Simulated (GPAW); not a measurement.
# ZnS: optical spectrum from first principles

Aim: the dielectric function of ZnS, and the optical constants that follow from it. The cell comes from an older database entry, whose edges can differ from later determinations, mostly by under a per cent.

Program: GPAW 26.7.0. Level of theory: DFT, LDA, plane-wave PAW (GPAW data sets), scalar-relativistic, RPA, optical limit. Results are calculated unless marked as measured.

The database entry behind the starting cell differs from later determinations by our own check (about 0.1 % short), so it need not match the best structure at ambient conditions.

### 1. The starting structure

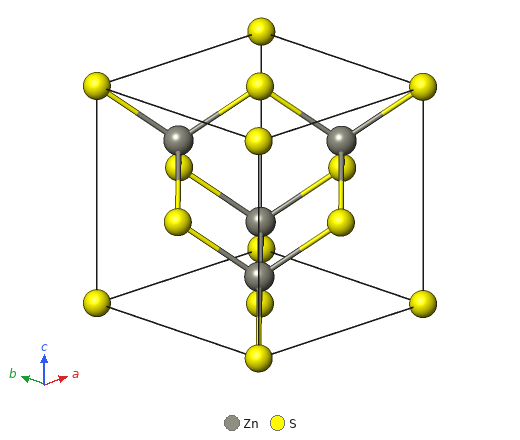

Start, viewed from a free direction; zinc grey, sulfur yellow. This picture shows the conventional cell, with its axes. Bonds to atoms that aren't drawn are left out. Some periodic images of atoms are drawn too.

Coordinates:

```cif
data_structure
_symmetry_space_group_name_H-M 'F-43m'
_symmetry_Int_Tables_number 216
_cell_length_a 5.4040
_cell_length_b 5.4040
_cell_length_c 5.4040
_cell_angle_alpha 90.000
_cell_angle_beta 90.000
_cell_angle_gamma 90.000
_cell_volume 157.81
loop_
_atom_site_label
_atom_site_type_symbol
_atom_site_symmetry_multiplicity
_atom_site_Wyckoff_symbol
_atom_site_fract_x
_atom_site_fract_y
_atom_site_fract_z
_atom_site_occupancy
Zn1 Zn 4 c 0.25000 0.25000 0.25000 1
S1 S 4 a 0.00000 0.00000 0.00000 1
```

### 2. Bands for the response

The response needs many more empty bands than the density does.

This step: DFT, LDA, plane-wave PAW (GPAW data sets), scalar-relativistic, bands at fixed density (GPAW 26.7.0).

The input, nscf.py:

```python
from ase.dft.bandgap import bandgap
from gpaw import GPAW, FermiDirac

calc = GPAW('gs.gpw').fixed_density(kpts={'size': (11, 11, 11), 'gamma': True}, nbands=36, convergence={'bands': 30},
                                    occupations=FermiDirac(0.001), txt='nscf.txt')
print('gap (eV)', bandgap(calc, output=None)[0])
print('direct gap (eV)', bandgap(calc, direct=True, output=None)[0])
print('top band over the Fermi level (eV)', min(calc.get_eigenvalues(kpt=k)[29] for k in range(len(calc.get_ibz_k_points()))) - calc.get_fermi_level())
calc.write('full.gpw', mode='all')
```

Launch:

```
$ OMP_NUM_THREADS=1 python nscf.py
```

Numbers of over 12 decimals in the logs are rounded to 6 here.

What it wrote:

```text
Diagonalizing LCAO Hamiltonian
Converting LCAO to pw mode
convergence criteria:
- Maximum integral of absolute [eigenst]ate change: 4e-08 eV^2 / valence electron
maximum number of iterations: 150

SCF iterations
|iter     |      energy | eigst |  dens |
|iter:   1||             | +3.31 |       |
|iter:   2||             | +1.94 |       |
|iter:   3||             | +0.49 |       |
|iter:   4||             | -0.59 |       |
|iter:   5||             | -1.51 |       |
|iter:   6||             | -2.26 |       |
|iter:   7||             | -3.33 |       |
|iter:   8||             | -3.97 |       |
|iter:   9||             | -4.85 |       |
|iter:  10||             | -5.76 |       |
|iter:  11||             | -6.63 |       |
|iter:  12||             | -7.30 |       |
|iter:  13||             | -7.88c|       |
SCF steps: 13
  __  _  _
 | _ |_)|_||  |
 |__||  | ||/\| - 26.7.0

Versions:
  Python: 3.12.14
  ASE:    3.29.0
  Numpy:  2.5.5
  Scipy:  1.18.1
  Libxc:  7.0.0

Input parameters:
  mode=PW(ecut=500.0),
  convergence={'bands': 30},
  gpts=array([20, 20, 20]),
  kpts=MonkhorstPack(size=(11, 11, 11), gamma=True),
  maxiter=150,
  nbands=36,
  occupations=Occupations(name='fermi-dirac', width=0.001, fixmagmom=False),
  parallel={},
  xc=XC(name='LDA')

--- standard output ---
gap (eV) 1.859937
direct gap (eV) 1.859937
top band over the Fermi level (eV) 29.848062
```

Elapsed: 36 s, on 1 thread of Arm Neoverse V1, shared host; peak memory 0.18 GiB.

Numbers from this step:

| Property | Result |
| --- | --- |
| gap on the k-mesh | 1.860 eV |
| direct gap on the mesh | 1.860 eV |

### 3. Dielectric function, RPA

Local fields let the induced charge screen the field inside the cell, which as a rule lowers ε, most along directions where the density is uneven.

This step: DFT, LDA, plane-wave PAW (GPAW data sets), scalar-relativistic, RPA, optical limit (GPAW 26.7.0).

The input, df.py:

```python
from gpaw.response.df import DielectricFunction

df = DielectricFunction('full.gpw', frequencies={'type': 'nonlinear', 'domega0': 0.03, 'omega2': 8},
                        ecut=50,
                        eta=0.15,
                        nbands=30,
                        txt='df.txt')
for direction in ['x']:
    df.get_dielectric_function(xc='RPA', direction=direction, filename=f'df_{direction}.csv')
```

Launch:

```
$ OMP_NUM_THREADS=1 python df.py
```

What it wrote:

```text
Using integrator: PointIntegrator
NonLinearFrequencyDescriptor(from 0.000 to 47.611 eV, 459 points)
Nonperiodic BCs:  [False False False]
Using integrator: PointIntegrator
NonLinearFrequencyDescriptor(from 0.000 to 47.611 eV, 459 points)
Nonperiodic BCs:  [False False False]

Calculating chi0 body with:
    Ground state adapter containing:
    Number of spins: 1
    Number of kpoints: 1331
    Number of irreducible kpoints: 56
    Number of completely occupied states: 9
    Number of partially occupied states: 9

    Linear response parametrization:
    q_c: [0.0, 0.0, 0.0]
    Number of frequency points: 459
    Planewave cutoff: 50.0
    Number of bands: 30
    Number of planewaves: 27
    Broadening (eta): 0.15

Integrating chi0 body.

Symmetries of q_c:
    Direct symmetries (Uq -> q): 24
    Indirect symmetries (TUq -> q): 24
In total 48 allowed symmetries.

56 groups of equivalent kpoints. 95.792637% reduction.

Integral kind: spectral function

Calculating chi0 optical extensions with:
    Ground state adapter containing:
    Number of spins: 1
    Number of kpoints: 1331
    Number of irreducible kpoints: 56
    Number of completely occupied states: 9
    Number of partially occupied states: 9

    Linear response parametrization:
    Number of frequency points: 459
    Planewave cutoff: 50.0
    Number of bands: 30
    Number of planewaves: 27
    Broadening (eta): 0.15
Integrating chi0 head and wings.

Symmetries of q_c:
    Direct symmetries (Uq -> q): 24
    Indirect symmetries (TUq -> q): 24
In total 48 allowed symmetries.

56 groups of equivalent kpoints. 95.792637% reduction.

Integral kind: spectral function wings
```

The job ended after 5.4 s (1 thread; peak memory 0.23 GiB).

Numbers from this step:

```
electronic dielectric constant ε∞, mean over x, y and z (by symmetry where fewer were run) : 6.027
main peak of Im epsilon, first axis                                                        : 5.778 eV
```

Some rows of df_x.csv (energy; Re and Im without local fields; Re and Im with them):

```text
0.000000, 6.678086, 0.000000, 6.027501, -0.000000
0.429336, 6.721151, 0.030848, 6.067469, 0.028682
0.878195, 6.868467, 0.071127, 6.204914, 0.066720
1.347938, 7.186835, 0.151084, 6.506183, 0.145055
1.840057, 7.600503, 0.727280, 6.887482, 0.737644
2.356191, 8.487056, 1.052967, 7.726732, 1.056199
2.898142, 8.429987, 1.539854, 7.541342, 1.544798
3.467895, 9.355567, 2.539608, 8.275900, 2.492530
4.067647, 8.601137, 4.149578, 7.293174, 3.952941
4.699832, 6.807530, 5.806668, 5.304682, 5.524307
5.367152, 9.300862, 9.477658, 6.974287, 7.714888
6.072622, 2.958604, 12.090258, 2.634216, 9.423051
6.819608, -0.233197, 6.444449, -0.682174, 4.872836
7.611886, -1.244066, 7.886550, 0.345473, 5.635872
8.453705, -2.803792, 4.924238, -1.267548, 4.473522
9.349861, -2.435175, 3.108915, -1.489705, 3.263805
10.305790, -1.366551, 2.620213, -0.664108, 2.282876
11.327680, -1.323476, 1.639398, -0.814273, 1.713948
12.422601, -1.200304, 1.202036, -0.769148, 1.460809
13.598673, -0.659616, 0.915068, -0.426659, 0.950627
```

The Im ε, E ∥ x has structure finer than the step of the table below, so its rows give means over 0.5 eV, whole bins alone (the curve runs from 0 to 14.0 eV). Peaks (eV: height): 3.85: 5.25, 4.52: 7.01, 5.77: 10.5, 7.85: 6.37.

Values under the direct gap are tails of Lorentzian lines. Im ε, E ∥ x against photon energy; means over each step:

```csv
photon energy (eV),"Im ε, E ∥ x"
0.5,0.0343
1.0,0.0829
1.5,0.244
2.0,0.618
2.5,1.37
3.0,1.68
3.5,2.80
4.0,4.59
4.5,6.22
5.0,5.43
5.5,8.44
6.0,9.80
6.5,7.80
7.0,4.75
7.5,5.76
8.0,5.64
8.5,4.58
9.0,3.43
9.5,2.88
10.0,2.30
10.5,2.37
11.0,2.00
11.5,1.63
12.0,1.62
12.5,1.43
13.0,1.27
13.5,1.01
```

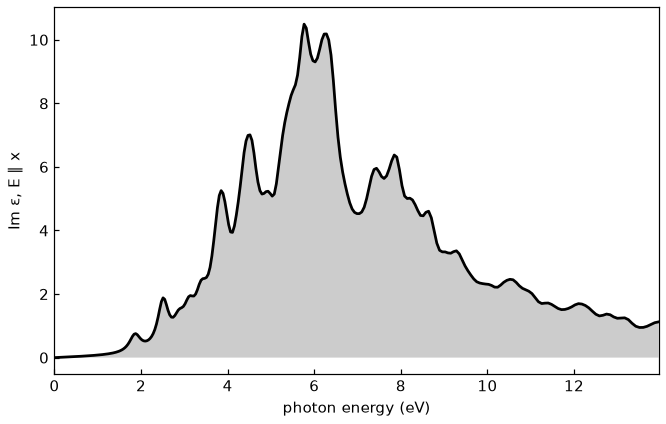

Im ε, E ∥ x against photon energy.

The Re ε, E ∥ x by photon energy:

```csv
photon energy (eV),"Re ε, E ∥ x"
0,6.03
1,6.26
2,6.79
3,7.72
4,6.96
5,6.31
6,2.72
7,0.301
8,-1.29
9,-1.38
10,-0.957
11,-1.03
12,-0.506
13,-0.600
```

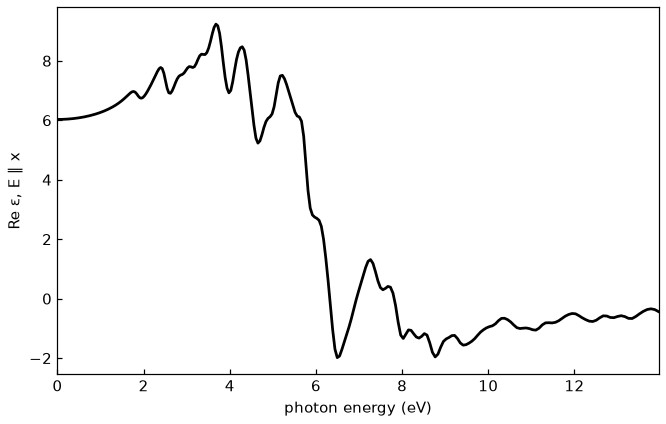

Re ε, E ∥ x, plotted against photon energy.

Refractive index n and extinction k against photon energy:

```csv
photon energy (eV),n,k
0,2.46,0
1,2.50,0.0161
2,2.61,0.112
3,2.79,0.297
4,2.76,0.795
5,2.69,0.955
6,2.49,1.87
7,1.56,1.46
8,1.50,1.88
9,1.05,1.58
10,0.878,1.31
11,0.793,1.29
12,0.778,1.05
13,0.623,0.994
```

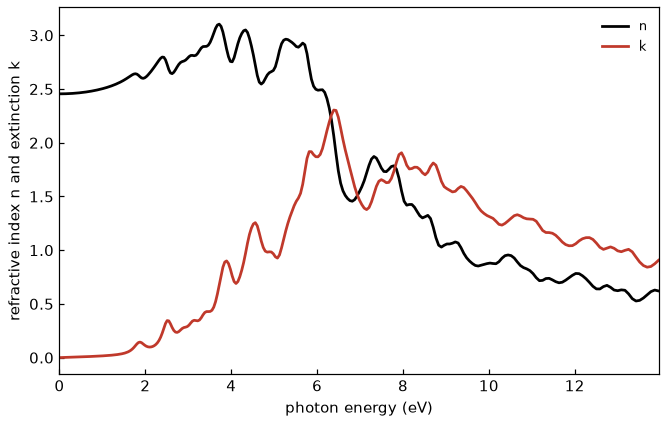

Refractive index n and extinction k against photon energy.

The reflectivity at normal incidence, E ∥ x has structure finer than the step of the table below, so its rows give means over 0.5 eV, whole bins alone (the curve runs from 0 to 14.0 eV). Peaks (eV: height): 4.42: 30.4, 6.44: 44.6, 8.77: 41.9, 9.48: 39.4, 11.10: 36.1, 12.42: 33.2, 13.34: 34.8.

Table of reflectivity at normal incidence, E ∥ x by photon energy; means over each step:

```csv
photon energy (eV),"reflectivity at normal incidence, E ∥ x (%)"
0.5,17.9
1.0,18.4
1.5,19.6
2.0,20.4
2.5,21.8
3.0,22.7
3.5,25.6
4.0,26.7
4.5,28.8
5.0,26.8
5.5,33.2
6.0,37.6
6.5,41.9
7.0,29.4
7.5,31.0
8.0,36.7
8.5,37.8
9.0,38.1
9.5,38.4
10.0,33.3
10.5,31.1
11.0,34.8
11.5,32.4
12.0,28.4
12.5,31.7
13.0,31.2
13.5,31.5
```

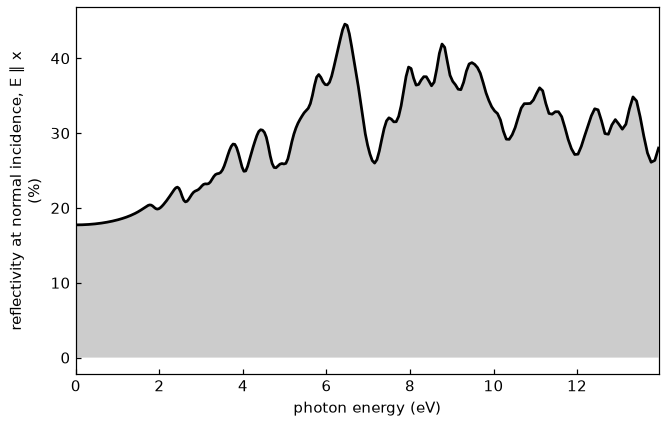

Reflectivity at normal incidence, E ∥ x against photon energy.

Values under the direct gap are tails of Lorentzian lines. Table of loss function −Im 1/ε at q → 0, E ∥ x by energy loss; read off at these points:

```csv
energy loss (eV),"loss function −Im 1/ε at q → 0, E ∥ x"
0.0,0
1.0,0.00206
2.0,0.0126
3.0,0.0266
4.0,0.0647
5.0,0.0777
6.0,0.0989
7.0,0.220
8.0,0.169
9.0,0.256
10.0,0.370
11.0,0.390
12.0,0.556
13.0,0.654
13.7,0.888
```

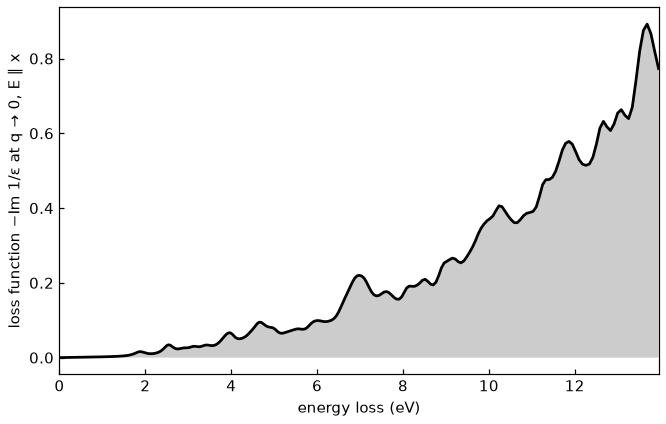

Loss function −Im 1/ε at q → 0, E ∥ x, plotted against energy loss.

At chosen wavelengths:

```csv
wavelength (nm),n,k,R (%),1/α
1550,2.48,0.012,18.2,10 µm
1064,2.52,0.021,18.7,4.1 µm
800,2.59,0.046,19.7,1.4 µm
633,2.60,0.124,19.9,405 nm
450,2.71,0.237,21.6,151 nm
308,2.75,0.757,24.9,32 nm
193,1.95,2.302,44.3,6.7 nm
```

Below the direct gap, k and the depth come from the tails of the Lorentzian lines, not from transitions.

Rows near the edge hang on the gap, which this functional as a rule makes too small, and phonon-assisted absorption is left out.

### 4. Outcome

* electronic dielectric constant ε∞, mean over x, y and z (by symmetry where fewer were run) (RPA): 6.03
* main peak of Im epsilon, first axis: 5.78 eV

What this shows: At this level (LDA, RPA) ZnS has ε∞ = 6.03 and n = 2.48 at 1550 nm, and Im ε peaks at 5.8 eV. On the mesh the gap is 1.86 eV and the least direct gap 1.86 eV. Local fields change the static value along x from 6.68 to 6.03 (-10 %). Distinct maxima of Im ε, read by a parabola through the highest points, lie at 4.50 eV (7.0), 5.78 eV (11), 6.26 eV (10) and 7.86 eV (6.4). Excitons and phonon-assisted transitions are missing; LDA gaps are as a rule too small, which pulls the onset down and ε∞ up. The sum runs over mesh points, so small or evenly spaced maxima can still be ripples of the mesh. In this version of GPAW the matrix elements of the optical limit are incomplete, which can lower ε − 1 by up to a tenth where first-row anions or d states rule, and shift it by more in d metals.

[Machine, clock and banner lines and Python warnings are left out of the logs.]

[Logs are printed without paths, hosts, clocks, repeated set-up lines and the standing remarks that a program may print on its own settings, such as how far it seeks lower states.]

[Hosts, paths, dates, database ids (printed as entryN), source tags and the programs' standing remarks are cut or masked in the printed files.]
